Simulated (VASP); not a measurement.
**Run report: FeSi, geometry relaxation (part 1 of 3)**

The run: geometry relaxation of FeSi (P2₁3, 8 atoms in the cell). Method and program: Kohn-Sham DFT of a periodic cell, PBE, VASP PAW PBE potentials, recommended, spin-polarised (VASP 6.6.1).

The structure derives from an entry of the Crystallography Open Database.

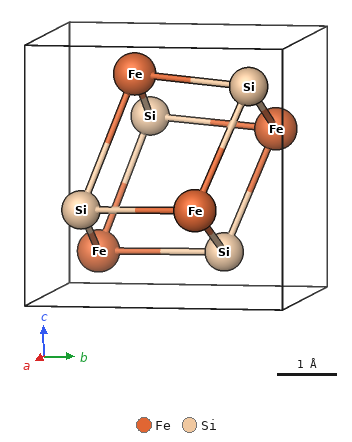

**Figure 1.** The input geometry (ball-and-stick view of the cell of the calculation, seen at an oblique angle). Near neighbours in the crystal (not all of them lie inside the picture): Fe has 7 Si at 2.28 to 2.50 Å; Si has 7 Fe at 2.28 to 2.50 Å.

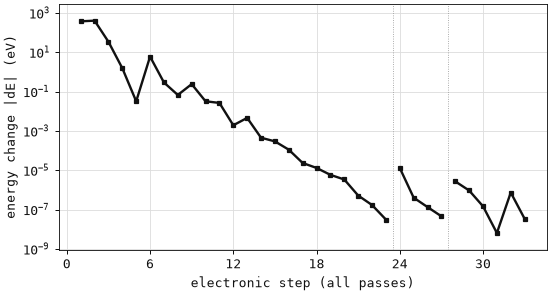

**Figure 2.** Convergence of the self-consistent field: energy change |dE| against the electronic step. Each stretch between dotted lines is the SCF of one geometry step of a relaxation. The 3 ionic steps take 4 to 23 electronic steps each. The density is held fixed in the first few steps, and dE rises again when its update begins.

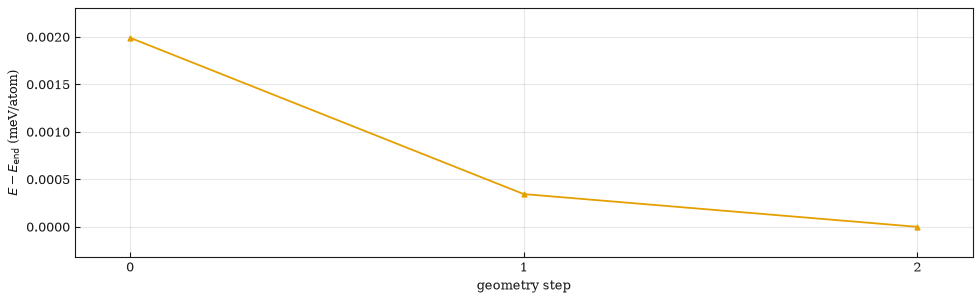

**Figure 3.** Progress of the relaxation, step by step (steps are counted from 0). The atoms keep their places (all moves are under 0.005 Å). The cell doesn't change. The space group stays P2_13 (No. 198). Over 2 geometry steps the energy falls by next to nothing (0.0 meV per atom). The largest force component goes from 0.0049 to 0.00091 eV/Å. (Atoms are counted from 1 in the order of the input.)

These pictures come from the run below.

**INCAR**
```
SYSTEM = FeSi
  PREC = Accurate
  ENCUT = 600
  EDIFF = 1E-7
  ISMEAR = 0
  SIGMA = 0.03
  LREAL = .False.
  LASPH = .True.
  NELM = 150
  ALGO = Normal
  ISIF = 3
  LWAVE = .False.
  LCHARG = .False.
  ISPIN = 2
  MAGMOM = 2.5 2.5 2.5 -2.5 0 0 0 0
  LORBIT = 11
  LMAXMIX = 4
  GGA = PE
  IBRION = 2
  NSW = 90
  EDIFFG = -0.005
  AMIX = 0.2
  BMIX = 1E-4
  AMIX_MAG = 0.8
  BMIX_MAG = 1E-4
  KPAR = 4
```

**KPOINTS**
```
regular mesh
0
Gamma
  8 8 8
  0 0 0
```

**POSCAR**
```
FeSi                                    
1.0
    4.4479709776     -0.0000037197      0.0000037252
   -0.0000037252      4.4479709776     -0.0000037197
    0.0000037197     -0.0000037252      4.4479709776
  Fe              Si            
     4     4
Direct
     0.1364796792499194    0.1364793351342760    0.1364788475559626
     0.3635206648657240    0.8635211524440374    0.6364796792499194
     0.6364788475559626    0.3635203207500806    0.8635206648657240
     0.8635217558627720    0.6364782441372280    0.3635217558627719
     0.8408171429572437    0.8408192896494374    0.8408180535022989
     0.6591807103505626    0.1591819464977011    0.3408171429572437
     0.3408180535022990    0.6591828570427563    0.1591807103505626
     0.1591831456555166    0.3408168543444834    0.6591831456555166
```

Run as:
```bash
cat potpaw_PBE.64/Fe/POTCAR potpaw_PBE.64/Si/POTCAR > POTCAR
mpirun -np 4 vasp_std > vasp.out
```

**OSZICAR**
```
N       E                     dE             d eps       ncg     rms          rms(c)
DAV:   1     0.370056015957E+03    0.37006E+03   -0.21731E+04 11520   0.185E+03
DAV:   2    -0.298832256794E+02   -0.39994E+03   -0.38423E+03 11520   0.404E+02
DAV:   3    -0.636908061257E+02   -0.33808E+02   -0.31606E+02 14400   0.135E+02
DAV:   4    -0.652203150315E+02   -0.15295E+01   -0.15070E+01 16920   0.299E+01
DAV:   5    -0.652521140526E+02   -0.31799E-01   -0.31781E-01 16888   0.424E+00    0.338E+01
DAV:   6    -0.593120856176E+02    0.59400E+01   -0.58625E+01 18200   0.855E+01    0.121E+01
DAV:   7    -0.590236634937E+02    0.28842E+00   -0.53348E+00 18456   0.319E+01    0.113E+01
DAV:   8    -0.589569868340E+02    0.66677E-01   -0.18753E+00 18312   0.259E+01    0.101E+01
DAV:   9    -0.587195563590E+02    0.23743E+00   -0.13221E+00 17776   0.135E+01    0.372E+00
DAV:  10    -0.587513674990E+02   -0.31811E-01   -0.31535E-01 17960   0.614E+00    0.234E+00
DAV:  11    -0.587776074582E+02   -0.26240E-01   -0.73154E-02 18576   0.341E+00    0.133E+00
DAV:  12    -0.587756878286E+02    0.19196E-02   -0.50767E-02 18584   0.287E+00    0.947E-01
DAV:  13    -0.587802386655E+02   -0.45508E-02   -0.66126E-03 17672   0.104E+00    0.517E-01
DAV:  14    -0.587806845152E+02   -0.44585E-03   -0.18308E-03 20248   0.907E-01    0.225E-01
DAV:  15    -0.587809758217E+02   -0.29131E-03   -0.55372E-04 18376   0.275E-01    0.121E-01
DAV:  16    -0.587810857440E+02   -0.10992E-03   -0.33391E-04 18728   0.257E-01    0.487E-02
DAV:  17    -0.587811088928E+02   -0.23149E-04   -0.68593E-05 18576   0.127E-01    0.300E-02
DAV:  18    -0.587811218962E+02   -0.13003E-04   -0.22472E-05 19880   0.852E-02    0.211E-02
DAV:  19    -0.587811276706E+02   -0.57745E-05   -0.12442E-05 19136   0.661E-02    0.170E-02
DAV:  20    -0.587811310304E+02   -0.33598E-05   -0.85972E-06 19416   0.571E-02    0.516E-03
DAV:  21    -0.587811315445E+02   -0.51408E-06   -0.38593E-06 18632   0.324E-02    0.192E-03
DAV:  22    -0.587811317136E+02   -0.16911E-06   -0.52424E-07 11712   0.834E-03    0.105E-03
DAV:  23    -0.587811317445E+02   -0.30926E-07   -0.25604E-08  6336   0.439E-03
   1 F= -.58781132E+02 E0= -.58781130E+02  d E =-.587811E+02  mag=     0.0000
       N       E                     dE             d eps       ncg     rms          rms(c)
DAV:   1    -0.587811446915E+02   -0.12978E-04   -0.26182E-03 11584   0.287E-01    0.205E-02
DAV:   2    -0.587811450917E+02   -0.40023E-06   -0.61113E-05 15752   0.665E-02    0.890E-03
DAV:   3    -0.587811449586E+02    0.13311E-06   -0.28043E-06 16024   0.178E-02    0.819E-03
DAV:   4    -0.587811449134E+02    0.45224E-07   -0.55459E-07 13872   0.185E-02
   2 F= -.58781145E+02 E0= -.58781144E+02  d E =-.131688E-04  mag=    -0.0000
       N       E                     dE             d eps       ncg     rms          rms(c)
DAV:   1    -0.587811476481E+02   -0.26895E-05   -0.46729E-03 11576   0.383E-01    0.267E-02
DAV:   2    -0.587811485739E+02   -0.92585E-06   -0.10773E-04 15944   0.881E-02    0.114E-02
DAV:   3    -0.587811484281E+02    0.14584E-06   -0.49278E-06 15824   0.227E-02    0.103E-02
DAV:   4    -0.587811484345E+02   -0.63837E-08   -0.10034E-06 16088   0.241E-02    0.109E-02
DAV:   5    -0.587811477061E+02    0.72840E-06   -0.21256E-06 18392   0.206E-02    0.183E-03
DAV:   6    -0.587811476724E+02    0.33671E-07   -0.65686E-08  6648   0.300E-03
   3 F= -.58781148E+02 E0= -.58781146E+02  d E =-.159279E-04  mag=    -0.0000
```

**Parts of OUTCAR**
```
SYSTEM = FeSi
   PREC = Accurate
   ENCUT = 600
   EDIFF = 1E-7
   ISMEAR = 0
   LREAL = .False.
   LASPH = .True.
   NELM = 150
   ISIF = 3
   ISPIN = 2
   LORBIT = 11
   GGA = PE
   IBRION = 2
   NSW = 90
   EDIFFG = -0.005
   AMIX = 0.2
   AMIX_MAG = 0.8

 ion  position               nearest neighbor table
   1  0.136  0.136  0.136-   5 2.28   8 2.31   7 2.31   6 2.31   6 2.50   7 2.50   8 2.50   2 2.73
                             3 2.73   4 2.73   4 2.73   2 2.73   3 2.73
   2  0.364  0.864  0.636-   6 2.28   8 2.31   5 2.31   7 2.31   7 2.50   5 2.50   8 2.50   3 2.73
                             1 2.73   4 2.73   4 2.73   1 2.73   3 2.73
   3  0.636  0.364  0.864-   7 2.28   8 2.31   6 2.31   5 2.31   5 2.50   6 2.50   8 2.50   2 2.73
                             1 2.73   4 2.73   4 2.73   1 2.73   2 2.73
   4  0.864  0.636  0.364-   8 2.28   6 2.31   7 2.31   5 2.31   6 2.50   5 2.50   7 2.50   3 2.73
                             2 2.73   1 2.73   2 2.73   1 2.73   3 2.73
   5  0.841  0.841  0.841-   1 2.28   2 2.31   4 2.31   3 2.31   3 2.50   2 2.50   4 2.50   6 2.76
                             7 2.76   8 2.76   7 2.76   6 2.76   8 2.76
   6  0.659  0.159  0.341-   2 2.28   3 2.31   4 2.31   1 2.31   1 2.50   3 2.50   4 2.50   5 2.76
                             7 2.76   8 2.76   5 2.76   7 2.76   8 2.76
   7  0.341  0.659  0.159-   3 2.28   1 2.31   4 2.31   2 2.31   2 2.50   1 2.50   4 2.50   5 2.76
                             6 2.76   8 2.76   6 2.76   5 2.76   8 2.76
   8  0.159  0.341  0.659-   4 2.28   3 2.31   2 2.31   1 2.31   1 2.50   2 2.50   3 2.50   5 2.76
                             6 2.76   7 2.76   7 2.76   5 2.76   6 2.76

  LATTYP: Found a simple cubic cell.
 ALAT       =     4.4479709776

  Lattice vectors:

 A1 = (   4.4479709776,  -0.0000037197,   0.0000037252)
 A2 = (  -0.0000037252,   4.4479709776,  -0.0000037197)
 A3 = (   0.0000037197,  -0.0000037252,   4.4479709776)

Analysis of symmetry for initial positions (statically):
=====================================================================
 Subroutine PRICEL returns:
 Original cell was already a primitive cell.

 Routine SETGRP: Setting up the symmetry group for a
 simple cubic supercell.

 Subroutine GETGRP returns: Found 12 space group operations
 (whereof  3 operations were pure point group operations)
 out of a pool of 48 trial point group operations.

The static configuration has the point symmetry C_3 .
 The point group associated with its full space group is T   .

Analysis of symmetry for dynamics (positions and initial velocities):
=====================================================================
 Subroutine PRICEL returns:
 Original cell was already a primitive cell.

 Routine SETGRP: Setting up the symmetry group for a
 simple cubic supercell.

 Subroutine GETGRP returns: Found 12 space group operations
 (whereof  3 operations were pure point group operations)
 out of a pool of 48 trial point group operations.

The dynamic configuration has the point symmetry C_3 .
 The point group associated with its full space group is T   .

Analysis of structural, dynamic, and magnetic symmetry:
=====================================================================
 Subroutine PRICEL returns:
 Original cell was already a primitive cell.

 Routine SETGRP: Setting up the symmetry group for a
 simple cubic supercell.

 Subroutine GETGRP returns: Found  3 space group operations
 (whereof  1 operations were pure point group operations)
 out of a pool of 48 trial point group operations.

The overall configuration has the point symmetry C_1 .
 The point group associated with its full space group is C_3 .

 Subroutine INISYM returns: Found  3 space group operations
 (whereof  1 operations are pure point group operations),
 and found     1 'primitive' translations

----------------------------------------------------------------------------------------

                                     Primitive cell

  volume of cell :      88.0006

  direct lattice vectors                    reciprocal lattice vectors
     4.447970978 -0.000003720  0.000003725     0.224821611  0.000000188 -0.000000188
    -0.000003725  4.447970978 -0.000003720     0.000000188  0.224821611  0.000000188
     0.000003720 -0.000003725  4.447970978    -0.000000188  0.000000188  0.224821611

  length of vectors
     4.447970978  4.447970978  4.447970978     0.224821611  0.224821611  0.224821611

  position of ions in fractional coordinates (direct lattice)
     0.136479679  0.136479335  0.136478848
     0.363520665  0.863521152  0.636479679
     0.636478848  0.363520321  0.863520665
     0.863521756  0.636478244  0.363521756
     0.840817143  0.840819290  0.840818054
     0.659180710  0.159181946  0.340817143
     0.340818054  0.659182857  0.159180710
     0.159183146  0.340816854  0.659183146

  ion indices of the primitive-cell ions
   primitive index   ion index
                 1           1
                 2           2
                 3           3
                 4           4
                 5           5
                 6           6
                 7           7
                 8           8

----------------------------------------------------------------------------------------

 KPOINTS: regular mesh

Automatic generation of k-mesh.
 Grid dimensions read from file:
 generate k-points for:    8    8    8

 Generating k-lattice:

  Cartesian coordinates                     Fractional coordinates (reciprocal lattice)
     0.028102701  0.000000024 -0.000000024     0.125000000  0.000000000  0.000000000
     0.000000024  0.028102701  0.000000024    -0.000000000  0.125000000  0.000000000
    -0.000000024  0.000000024  0.028102701     0.000000000 -0.000000000  0.125000000

  Length of vectors
     0.028102701  0.028102701  0.028102701

  Shift w.r.t. Gamma in fractional coordinates (k-lattice)
     0.000000000  0.000000000  0.000000000

 Subroutine IBZKPT returns following result:
 ===========================================

 Found     90 irreducible k-points:

 Following reciprocal coordinates:
            Coordinates               Weight
  0.000000  0.000000  0.000000      1.000000
  0.125000 -0.000000  0.000000      6.000000
  0.250000 -0.000000  0.000000      6.000000
  0.375000 -0.000000  0.000000      6.000000
  0.500000 -0.000000  0.000000      3.000000
  0.125000  0.125000 -0.000000      6.000000
  0.125000 -0.000000  0.125000      6.000000
  0.250000  0.125000  0.000000      6.000000
  0.125000 -0.000000  0.250000      6.000000
 -0.125000  0.250000 -0.000000      6.000000
 -0.250000  0.000000  0.125000      6.000000
  0.375000  0.125000  0.000000      6.000000
  0.125000  0.000000  0.375000      6.000000
 -0.125000  0.375000 -0.000000      6.000000
 -0.375000 -0.000000  0.125000      6.000000
  0.500000  0.125000  0.000000      6.000000
 -0.125000  0.500000 -0.000000      6.000000
  0.250000  0.250000 -0.000000      6.000000
  0.250000 -0.000000  0.250000      6.000000
  0.375000  0.250000 -0.000000      6.000000
  0.250000 -0.000000  0.375000      6.000000
 -0.250000  0.375000 -0.000000      6.000000
 -0.375000  0.000000  0.250000      6.000000
  0.500000  0.250000  0.000000      6.000000
 [... further k-points ...]
```

Time and hardware: the PBE cell relaxation behind this (8 atoms in its input) needed 2.7 min on 4 MPI ranks of Intel Xeon 6975P-C (Granite Rapids). The host was shared with other jobs.
